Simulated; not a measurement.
# CH₃AlF₂Si: a spread of methods and bases

Aim: run CH₃AlF₂Si under a spread of inputs, and see what each costs and gives.

Method: the settings change from run to run; program: unnamed code, Gaussian basis.

## Step 1: The molecule

An earlier PBE0-D4 in a triple-zeta def2 set relaxation fixed the geometry.

SMILES `F[Si]1(F)[CH2][AlH]1`, 8 atoms, charge 0, spin multiplicity 1.

Atoms are counted from 1 here; the program's logs count them from 0.

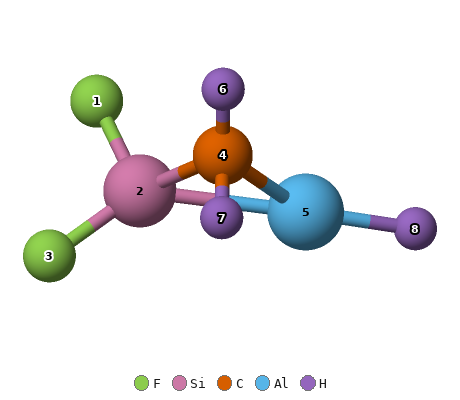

The geometry (fluorine green, silicon pink, carbon orange, aluminium blue, hydrogen purple); atoms are numbered from 1 in the order of the file.

## Step 2: RPA/6-31++G**

This run has multiplicity 3, density fitting with def2-universal-jkfit, high accuracy.

File in.yaml:

```yaml
crystal:
  periodic: [false, false, false]
  atoms:
    - {symbol: F, position_ang: [0.512466, -1.279793, 1.912870]}
    - {symbol: Si, position_ang: [0.620811, -0.879828, 0.370246]}
    - {symbol: F, position_ang: [2.073067, -1.353945, -0.084150]}
    - {symbol: C, position_ang: [0.132956, 0.880935, 0.041775]}
    - {symbol: Al, position_ang: [-1.330260, -0.222712, -0.713060]}
    - {symbol: H, position_ang: [0.193347, 1.738971, 0.710892]}
    - {symbol: H, position_ang: [0.645489, 1.128480, -0.911157]}
    - {symbol: H, position_ang: [-2.755776, -0.069307, -1.383216]}
basis:
  gaussian: {orbitals: "6-31++G**", fitting: {mean_field: def2-universal-jkfit}}
magnetization: {spin_polarized: true, initial_magnetization: 2}
hamiltonian: {xc: {name: HF}}
correlation: {method: rpa}
accuracy: high
```

Launch:

```sh
$ dft run in.yaml --threads 2 --pin off --events-out ev --progress --plain --max-ram 4352MiB
```

Log:

```text
Functional definition: HF
  name "HF"
  cite "Fock, Z. Phys. 61, 126 (1930) doi:10.1007/BF01340294"
  parent pbe
  exchange = exact_x
  correlation = 0
539 factors; integrals over basis functions are off by at most 3.5e-1 eV
mean field evaluation 1: about -20929.0835 eV, gradient 3.1e1 eV
mean field evaluation 2: about -20932.6568 eV, gradient 1.7e1 eV
mean field evaluation 4: about -20933.9793 eV, gradient 1.1e0 eV
mean field evaluation 8: about -20934.0149 eV, gradient 1.3e-2 eV
mean field evaluation 16: about -20933.8898 eV, gradient 1.2e0 eV
mean field -20934.01488467 eV, -769.3108574268 hartree, gradient 1.7e-8 eV, S^2 2.015585; 4 other end points of the search recorded, 0 dependent functions left out
13 core orbitals not correlated: weight in the atoms' cores, before any rotation towards them, 1.000 or more for the frozen orbitals, at most 0.000 for the correlated occupied ones
reference -20934.01488467 eV, -769.3108574268 hartree; 15, 13 occupied and 93, 95 virtual orbitals, 539 factors
Total energy: -20953.14475622 eV, -770.0138672395 hartree
```

It took 9.1 s on 2 threads of Intel Xeon at 2.50GHz, shared host.

⟨S²⟩ 2.016.

## Step 3: wB97X/6-31G*

Set apart from the defaults: atoms shaken by 0.08 Å.

File in.yaml:

```yaml
crystal:
  periodic: [false, false, false]
  atoms:
    - {symbol: F, position_ang: [0.470067, -1.157217, 2.009355]}
    - {symbol: Si, position_ang: [0.574741, -0.995780, 0.514915]}
    - {symbol: F, position_ang: [1.986610, -1.325094, -0.029719]}
    - {symbol: C, position_ang: [0.009298, 0.774918, -0.033568]}
    - {symbol: Al, position_ang: [-1.280461, -0.237294, -0.787392]}
    - {symbol: H, position_ang: [0.287052, 1.654097, 0.752327]}
    - {symbol: H, position_ang: [0.602528, 1.036260, -0.981259]}
    - {symbol: H, position_ang: [-2.676281, -0.035595, -1.265203]}
basis:
  gaussian: {orbitals: "6-31G*"}
hamiltonian: {xc: {name: wB97X}}
output: {forces: true}
```

Launched as before.

Log:

```text
Functional definition: wB97X
  name "wB97X"
  cite "Chai & Head-Gordon, J. Chem. Phys. 128, 084106 (2008) doi:10.1063/1.2834918"
  cite "Becke, J. Chem. Phys. 107, 8554 (1997) doi:10.1063/1.475007"
  parameter omega = 0.3/bohr
  parameter cx = 0.157706
  parameter cx1 = 0.726479
  parameter cx2 = 1.04760
  parameter cx3 = -5.70635
  parameter cx4 = 13.2794
  parameter css1 = -4.33879
  parameter css2 = 18.2308
  parameter css3 = -31.7430
  parameter css4 = 17.2901
  parameter cos1 = 2.37031
  parameter cos2 = -11.3995
  parameter cos3 = 6.58405
  parameter cos4 = -3.78132
  # The coefficients of nought are those of the uniform gas.
  exchange = spin_sum(e_x_unif_sr(omega)*poly(b97_u_x, 1 - cx, cx1, cx2, cx3, cx4)) + cx*exact_x_sr(omega)
      + exact_x_lr(omega)
  correlation = spin_sum(e_c_pw_same_spin*poly(b97_u_same, 1, css1, css2, css3, css4))
      + integral(e_c_pw_opposite_spin*poly(b97_u_opposite, 1, cos1, cos2, cos3, cos4))
818 factors; integrals over basis functions are off by at most 8.3e-4 eV
221 factors; integrals over basis functions are off by at most 5.9e-6 eV
mean field evaluation 1: about -20986.9525 eV, gradient 4.9e1 eV
mean field evaluation 2: about -20988.2997 eV, gradient 4.5e1 eV
mean field evaluation 4: about -20991.8091 eV, gradient 2.0e0 eV
mean field evaluation 8: about -20991.9225 eV, gradient 1.2e-1 eV
mean field evaluation 16: about -20991.9227 eV, gradient 2.8e-4 eV
mean field -20991.92266251 eV, -771.4389290111 hartree, gradient 1.3e-5 eV, S^2 0.000000; 0 other end points of the search recorded, 0 dependent functions left out
the calculation of the forces begins
reference -20991.92262450 eV, -771.4389276142 hartree; 27, 27 occupied and 62, 62 virtual orbitals, 818 factors
Total energy: -20991.92262450 eV, -771.4389276142 hartree
Atom 0 at     0.470067    -1.157217     2.009355 Å, force    -0.050512    -0.704747     4.569117 eV/Å
Atom 1 at     0.574741    -0.995780     0.514915 Å, force    -2.957683     2.329345    -5.375339 eV/Å
Atom 2 at     1.986610    -1.325094    -0.029719 Å, force     2.403410    -0.843983    -0.425325 eV/Å
Atom 3 at     0.009298     0.774918    -0.033568 Å, force     4.014740     3.282939     2.758131 eV/Å
Atom 4 at    -1.280461    -0.237294    -0.787392 Å, force    -0.484398    -1.892112     0.472626 eV/Å
Atom 5 at     0.287052     1.654097     0.752327 Å, force    -1.201814    -1.781147    -2.018319 eV/Å
Atom 6 at     0.602528     1.036260    -0.981259 Å, force    -0.227164    -0.439943     0.841655 eV/Å
Atom 7 at    -2.676281    -0.035595    -1.265203 Å, force    -1.496579     0.049646    -0.822545 eV/Å
Dipole moment:    -0.178050     0.140050    -0.233911 e Å
```

Wall time 11 s (2 threads of Intel Xeon at 2.50GHz, shared host).

Largest force 6.563 eV/Å, dipole 1.56 D.

## Step 4: B97M-V/x2c-TZVPPall

Set apart from the defaults: charge +1, multiplicity 2, the search for lower states set to off.

File in.yaml:

```yaml
crystal:
  periodic: [false, false, false]
  atoms:
    - {symbol: F, position_ang: [0.512466, -1.279793, 1.912870]}
    - {symbol: Si, position_ang: [0.620811, -0.879828, 0.370246]}
    - {symbol: F, position_ang: [2.073067, -1.353945, -0.084150]}
    - {symbol: C, position_ang: [0.132956, 0.880935, 0.041775]}
    - {symbol: Al, position_ang: [-1.330260, -0.222712, -0.713060]}
    - {symbol: H, position_ang: [0.193347, 1.738971, 0.710892]}
    - {symbol: H, position_ang: [0.645489, 1.128480, -0.911157]}
    - {symbol: H, position_ang: [-2.755776, -0.069307, -1.383216]}
basis:
  gaussian: {orbitals: x2c-TZVPPall}
total_charge: 1
magnetization: {spin_polarized: true, initial_magnetization: 1}
hamiltonian: {xc: {name: B97M-V}}
scf: {lower_state_search: off}
```

Same command.

Log:

```text
Functional definition: B97M-V
  name "B97M-V"
  cite "Mardirossian & Head-Gordon, J. Chem. Phys. 142, 074111 (2015) doi:10.1063/1.4907719"
  cite "Becke, J. Chem. Phys. 107, 8554 (1997) doi:10.1063/1.475007"
  cite "Vydrov & Van Voorhis, J. Chem. Phys. 133, 244103 (2010) doi:10.1063/1.3521275"
  # Of w^i u^j: cxij and so on, Table III.
  parameter cx00 = 1.000
  parameter cx01 = 1.308
  parameter cx02 = 1.901
  parameter cx10 = 0.416
  parameter cx11 = 3.070
  parameter css00 = 1.000
  parameter css02 = -1.855
  parameter css10 = -5.668
  parameter css32 = -20.497
  parameter css42 = -20.364
  parameter cos00 = 1.000
  parameter cos01 = 1.573
  parameter cos03 = -6.298
  parameter cos10 = 2.535
  parameter cos32 = -6.427
  parameter b = 6.0
  parameter c = 0.01
  gx(w, u) = cx00 + cx01*u + cx02*u^2 + (cx10 + cx11*u)*w
  gss(w, u) = css00 + css02*u^2 + css10*w + (css32*w^3 + css42*w^4)*u^2
  gos(w, u) = cos00 + cos01*u + cos03*u^3 + cos10*w + cos32*w^3*u^2
  exchange = spin_sum(e_x_unif_s*gx(b97_w, b97_u_x))
  correlation = spin_sum(e_c_pw_mod_same_spin*gss(b97_w, b97_u_same))
      + integral(e_c_pw_mod_opposite_spin*gos(b97_w_opposite, b97_u_opposite)) + vv10(b, c)
these checks for a lower state are left out or cut short: stability, starts, cluster_reference, orbital_swaps, neighbouring_geometries, increment
1238 factors; their error is unknown
mean field evaluation 1: about -20998.4926 eV, gradient 7.4e1 eV
mean field evaluation 2: about -20804.1323 eV, gradient 2.0e2 eV
mean field evaluation 4: about -21015.8215 eV, gradient 2.5e1 eV
mean field evaluation 8: about -21018.9707 eV, gradient 3.1e-1 eV
mean field evaluation 16: about -21018.9520 eV, gradient 6.9e-4 eV
mean field -21018.95203223 eV, -772.4322400272 hartree, gradient 6.4e-6 eV, S^2 0.752817; 0 other end points of the search recorded, 0 dependent functions left out
reference -21018.95209478 eV, -772.4322423256 hartree; 27, 26 occupied and 192, 193 virtual orbitals, 1238 factors
Total energy: -21018.95209478 eV, -772.4322423256 hartree
Relativity: scalar
Checks for a lower state left out: stability, starts, cluster_reference, orbital_swaps, neighbouring_geometries, increment
```

Run time: 20 s. Hardware: 2 threads of Intel Xeon at 2.50GHz, shared host.

⟨S²⟩ 0.753.

## Step 5: CAM-B3LYP/cc-pVTZ-DK

Set apart from the defaults: unrestricted orbitals, atoms shaken by 0.03 Å.

File in.yaml:

```yaml
crystal:
  periodic: [false, false, false]
  atoms:
    - {symbol: F, position_ang: [0.530520, -1.296105, 1.960508]}
    - {symbol: Si, position_ang: [0.596688, -0.858505, 0.353965]}
    - {symbol: F, position_ang: [2.090914, -1.377291, -0.073625]}
    - {symbol: C, position_ang: [0.103627, 0.916585, 0.051139]}
    - {symbol: Al, position_ang: [-1.322881, -0.236077, -0.750902]}
    - {symbol: H, position_ang: [0.190224, 1.756740, 0.695675]}
    - {symbol: H, position_ang: [0.640588, 1.106848, -0.943169]}
    - {symbol: H, position_ang: [-2.804038, -0.076206, -1.422050]}
basis:
  gaussian: {orbitals: cc-pVTZ-DK}
magnetization: {spin_polarized: true, initial_magnetization: 0}
hamiltonian: {xc: {name: CAM-B3LYP}}
```

Same command.

Log:

```text
Functional definition: CAM-B3LYP
  name "CAM-B3LYP"
  cite "Yanai, Tew & Handy, Chem. Phys. Lett. 393, 51 (2004) doi:10.1016/j.cplett.2004.06.011"
  cite "Iikura, Tsuneda, Yanai & Hirao, J. Chem. Phys. 115, 3540 (2001) doi:10.1063/1.1383587"
  cite "Becke, Phys. Rev. A 38, 3098 (1988) doi:10.1103/PhysRevA.38.3098"
  cite "Lee, Yang & Parr, Phys. Rev. B 37, 785 (1988) doi:10.1103/PhysRevB.37.785"
  cite "Vosko, Wilk & Nusair, Can. J. Phys. 58, 1200 (1980) doi:10.1139/p80-159"
  parameter alpha = 0.19
  parameter beta = 0.46
  parameter omega = 0.33/bohr
  parameter ac = 0.81
  # Exact exchange under (alpha + beta erf(omega r))/r, Becke's under what is left of 1/r.
  exchange = (1 - alpha - beta)*b88_x + beta*b88_x_sr(omega) + alpha*exact_x + beta*exact_x_lr(omega)
  correlation = (1 - ac)*vwn5_c + ac*lyp_c
1206 factors; their error is unknown
291 factors; integrals over basis functions are off by at most 1.9e-5 eV
mean field evaluation 1: about -21022.9182 eV, gradient 4.6e1 eV
mean field evaluation 2: about -21019.2515 eV, gradient 5.6e1 eV
mean field evaluation 4: about -21031.1219 eV, gradient 2.5e0 eV
mean field evaluation 8: about -21031.1922 eV, gradient 4.5e-2 eV
mean field evaluation 16: about -21031.1922 eV, gradient 6.4e-5 eV
mean field -21031.19217831 eV, -772.8820570987 hartree, gradient 6.4e-5 eV, S^2 0.000000; 0 other end points of the search recorded, 0 dependent functions left out
reference -21031.19230839 eV, -772.8820618792 hartree; 27, 27 occupied and 173, 173 virtual orbitals, 1206 factors
Total energy: -21031.19230839 eV, -772.8820618792 hartree
Relativity: scalar
```

It took 16 s on 2 threads of Intel Xeon at 2.50GHz, shared host; peak memory 0.71 GiB.

⟨S²⟩ 0.000.

(Continued in part 2 of 2.)
